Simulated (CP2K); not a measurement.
**C4H4 (1-buten-3-yne): PM3**

What is the energy change on altering one bond length of C4H4 (1-buten-3-yne) at PM3? 

The calculation is run with CP2K 2026.2.

**Measured values to compare with.**

From NIST CCCBDB, for the gas: dipole moment 0.22 D.

The results are compared with them further down.

**1. Starting point**

C4H4 has 8 atoms, charge 0, and is taken as a singlet. As SMILES, `C#CC=C`. The shape is that of a PBE0-D4/def2-TZVP optimisation.

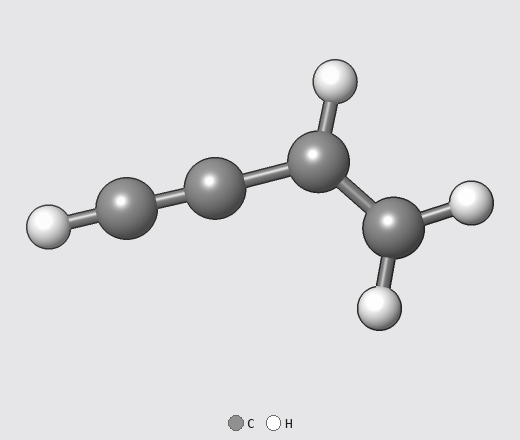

Viewed from a chosen angle; carbon grey, hydrogen white.

**2. The energy at PM3**

Contents of molecule.xyz:

```xyz
8

C     -1.091410     1.580200    -0.894340
C     -0.344360     0.836000    -0.315100
C      0.557310    -0.009980     0.378930
C      0.447630    -1.336260     0.433930
H     -1.757270     2.231190    -1.409380
H      1.379720     0.485740     0.888310
H      1.169620    -1.929270     0.981270
H     -0.361240    -1.857610    -0.063610
```

Contents of run.inp:

```
&GLOBAL
 PROJECT_NAME run
 RUN_TYPE ENERGY
 PRINT_LEVEL MEDIUM
&END
&FORCE_EVAL
 METHOD Quickstep
 &DFT
  # Quickstep
  &QS
   METHOD PM3
   EPS_DEFAULT 1.0E-10
   &SE
    &COULOMB
     CUTOFF [angstrom] 50
     RC_RANGE [angstrom] 0
    &END
    &EXCHANGE
     CUTOFF [angstrom] 50
     RC_RANGE [angstrom] 0
    &END
   &END
  &END
  &POISSON
   PERIODIC NONE
   POISSON_SOLVER ANALYTIC
  &END
  &SCF
   SCF_GUESS ATOMIC
   EPS_SCF 1.0E-07
   MAX_SCF 100
   ADDED_MOS 2
   &DIAGONALIZATION
    ALGORITHM STANDARD
   &END
   &MIXING
    METHOD DIRECT_P_MIXING
    ALPHA 0.4
   &END
  &END
  &PRINT
   &MOMENTS
    PERIODIC F
    REFERENCE COM
    MAX_MOMENT 1
   &END
   &MO ON
    ENERGIES T
    OCCUPATION_NUMBERS T
    NDIGITS 6
    &EACH
     QS_SCF 0
    &END
    ADD_LAST NUMERIC
   &END
   &HIRSHFELD OFF
   &END
  &END
 &END
 # structure
 &SUBSYS
  # vacuum box
  &CELL
   ABC 19.1 20.2 18.4
   PERIODIC NONE
  &END
  &TOPOLOGY
   COORD_FILE_NAME molecule.xyz
   COORD_FILE_FORMAT XYZ
   &CENTER_COORDINATES
   &END
  &END
 &END
&END
```

Command:

```sh
$ OMP_NUM_THREADS=1 cp2k.psmp run.inp > run.out
```

Standard output, cut to the lines that bear on the results:

```text
CP2K| version string:                                       CP2K version 2026.2
[...]
 GLOBAL| Method name                                                        CP2K
[...]
 GLOBAL| Run type                                                         ENERGY
[...]
                             - Atoms:                                          8
[...]
                             - Spherical basis functions:                     20
[...]
 Number of electrons:                                                         20
[...]
     1 P_Mix/Diag. 0.40E+00    0.0     0.71569527       -13.4755147701 -1.35E+01
[...]
    16 DIIS/Diag.  0.40E-07    0.0     0.00000004       -19.5871793830 -5.33E-14
  *** SCF run converged in    16 steps ***
  Core-core repulsion energy [eV]:                           1039.90651155549290
  Core Hamiltonian energy [eV]:                              -801.80178621897221
  Two-electron integral energy [eV]:                        -1542.19796439180482
  Electronic energy [eV]:                                   -1572.90076841487462
  Total energy [eV]:                                         -532.99425685938161
  Atomic reference energy [eV]:                               535.89234226564270
  Heat of formation [kcal/mol]:                                66.83144242705262
[...]
 SE_DIPOLE| Moment [Debye]         -0.06215646       0.11100754      -0.05304406
 SE_DIPOLE| Derivative [a.u.]       0.00000000       0.00000000       0.00000000
 ENERGY| Total FORCE_EVAL ( QS ) energy [hartree]            -19.587179383049360
[...]
```

It took 0.26 s on 1 thread of Arm Neoverse V1, shared host.

**3. The distorted shape**

Contents of molecule.xyz:

```xyz
8

C     -0.991517     1.482537    -0.817073
C     -0.244467     0.738337    -0.237833
C      0.657203    -0.107643     0.456197
C      0.547523    -1.433923     0.511197
H     -1.757270     2.231190    -1.409380
H      1.479613     0.388077     0.965577
H      1.269513    -2.026933     1.058537
H     -0.261347    -1.955273     0.013657
```

Contents of gas.inp:

```
&GLOBAL
   PROJECT gas
   RUN_TYPE ENERGY
   PRINT_LEVEL MEDIUM
&END GLOBAL
&FORCE_EVAL
   METHOD QUICKSTEP
   &DFT
      &QS
         METHOD PM3
         EPS_DEFAULT 1.0E-10
         &SE
            &COULOMB
               CUTOFF [angstrom] 50
               RC_RANGE [angstrom] 0
            &END COULOMB
            &EXCHANGE
               CUTOFF [angstrom] 50
               RC_RANGE [angstrom] 0
            &END EXCHANGE
         &END SE
      &END QS
      &POISSON
         PERIODIC NONE
         POISSON_SOLVER ANALYTIC
      &END POISSON
      &SCF
         SCF_GUESS ATOMIC
         EPS_SCF 1.0E-07
         MAX_SCF 100
         ADDED_MOS 2
         &DIAGONALIZATION
            ALGORITHM STANDARD
         &END DIAGONALIZATION
         &MIXING
            METHOD DIRECT_P_MIXING
            ALPHA 0.4
         &END MIXING
      &END SCF
      &PRINT
         &MOMENTS
            PERIODIC F
            REFERENCE COM
            MAX_MOMENT 1
         &END MOMENTS
         &MO ON
            ENERGIES T
            OCCUPATION_NUMBERS T
            NDIGITS 6
            &EACH
               QS_SCF 0
            &END EACH
            ADD_LAST NUMERIC
         &END MO
         &HIRSHFELD OFF
         &END HIRSHFELD
      &END PRINT
   &END DFT
   &SUBSYS
      &CELL
         ABC 19.2 20.3 18.5
         PERIODIC NONE
      &END CELL
      &TOPOLOGY
         COORD_FILE_NAME molecule.xyz
         COORD_FILE_FORMAT XYZ
         &CENTER_COORDINATES
         &END CENTER_COORDINATES
      &END TOPOLOGY
   &END SUBSYS
&END FORCE_EVAL
```

Command:

```sh
$ OMP_NUM_THREADS=1 cp2k.psmp gas.inp > gas.out
```

Standard output, cut to the lines that bear on the results:

```text
CP2K| version string:                                       CP2K version 2026.2
[...]
 GLOBAL| Method name                                                        CP2K
[...]
 GLOBAL| Run type                                                         ENERGY
[...]
                             - Atoms:                                          8
[...]
                             - Spherical basis functions:                     20
[...]
 Number of electrons:                                                         20
[...]
     1 P_Mix/Diag. 0.40E+00    0.0     0.70482816       -13.5246917629 -1.35E+01
[...]
    16 DIIS/Diag.  0.40E-07    0.0     0.00000004       -19.5735670311 -6.39E-14
  *** SCF run converged in    16 steps ***
  Core-core repulsion energy [eV]:                           1033.59892797587304
  Core Hamiltonian energy [eV]:                              -801.04038134105315
  Two-electron integral energy [eV]:                        -1530.36478512235044
  Electronic energy [eV]:                                   -1566.22277390222825
  Total energy [eV]:                                         -532.62384592635522
  Atomic reference energy [eV]:                               535.89234226564270
  Heat of formation [kcal/mol]:                                75.37332214233878
[...]
 SE_DIPOLE| Moment [Debye]          0.11811694      -0.08575185       0.08839957
 SE_DIPOLE| Derivative [a.u.]       0.00000000       0.00000000       0.00000000
 ENERGY| Total FORCE_EVAL ( QS ) energy [hartree]            -19.573567031138886
[...]
```

It took 0.26 s on 1 thread of Arm Neoverse V1, shared host.

**4. Summary of results**

At PM3:

```
                                                         quantity          value
                                        first shape: total energy   -19.58718 Eh
                                       first shape: dipole moment         0.14 D
                                         first shape: HOMO energy       -9.89 eV
                                         first shape: LUMO energy        0.39 eV
                                       first shape: HOMO–LUMO gap       10.28 eV
                                   first shape: heat of formation  66.8 kcal/mol
                                    distorted shape: total energy   -19.57357 Eh
                                   distorted shape: dipole moment         0.17 D
                                     distorted shape: HOMO energy       -9.82 eV
                                     distorted shape: LUMO energy        0.45 eV
                                   distorted shape: HOMO–LUMO gap       10.28 eV
                               distorted shape: heat of formation  75.4 kcal/mol
energy change with the C1–H5 bond stretched from 1.064 to 1.224 Å       0.370 eV
```

What this shows: With the C1–H5 bond stretched from 1.064 to 1.224 Å the energy rises by 0.37 eV (35.7 kJ/mol). The first shape isn't relaxed at this level, so the change isn't measured from a minimum. Experiment gives 0.22 D for the dipole moment (NIST CCCBDB), so the computed value is 0.08 D (37 %) too low.
